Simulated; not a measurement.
Consider CdF2, space group Fm-3m.

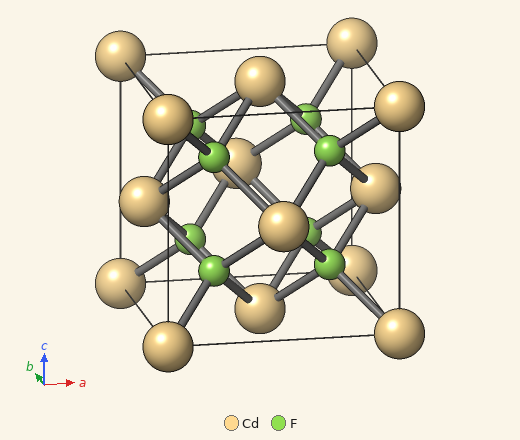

The structure (cadmium orange, fluorine green). Some periodic images of atoms are drawn too.

```yaml
crystal:
  lattice:
    - [0.00000, 2.74074, 2.74074]
    - [2.74074, 0.00000, 2.74074]
    - [2.74074, 2.74074, 0.00000]
  atoms:
    - { symbol: Cd, position: [0.00000, 0.00000, 0.00000] }
    - { symbol: F, position: [0.25000, 0.25000, 0.25000] }
    - { symbol: F, position: [0.75000, 0.75000, 0.75000] }
```

Method: DFT PBE, scalar-relativistic, plane waves, PAW. Run with cutoff 420 eV, 8×8×8 k-mesh, fixed occupations, 4×4×4 q-mesh.

Q: What does the calculation give for the U (Cartesian) at 300 K?

The lightest atom, F, moves most. Symmetry leaves 2 kinds of site among the 3 atoms, and equivalent atoms share their principal values. Mean U (Cartesian) at 300 K: Cd1 0.0084, F2 0.0145 Å².

U (Cartesian) at 300 K (Å²), principal values of the symmetric part by kind of site:

| atom | atoms with these values | low | middle | high | mean |
| --- | --- | --- | --- | --- | --- |
| Cd1 | 1 | 0.0084 | 0.0084 | 0.0084 | 0.0084 |
| F2 | 2 | 0.0145 | 0.0145 | 0.0145 | 0.0145 |

In full for F2:

```
0.0145 0.0000 0.0000
0.0000 0.0145 0.0000
0.0000 0.0000 0.0145
```

Wall times in the study that this comes from, which may hold more runs than are used here (PBE, CdF2, 3 atoms, cutoff 420 eV), all on 4 threads of Arm Neoverse V1, shared host:

| run | k-mesh | q-mesh | runs | wall time |
| --- | --- | --- | --- | --- |
| SCF | 6×6×6 | – | 1 | 0.4 s |
| cell relaxation | 8×8×8 | – | 3 | 1.2 to 4.2 s each |
| DFPT phonons | 8×8×8 | 4×4×4 | 6 | 2.2 to 2.6 min each |
| SCF | 8×8×8 | – | 5 | 0.53 to 0.68 s each |

[Logs are printed without paths, hosts, clocks, repeated set-up lines and the standing remarks that a program may print on its own settings, such as how far it seeks lower states.]

[Hosts, paths, dates, database ids (printed as entryN), source tags and the programs' standing remarks are cut or masked in the printed files.]

[A step with changed settings may run another functional than the one named; its input shows which.]
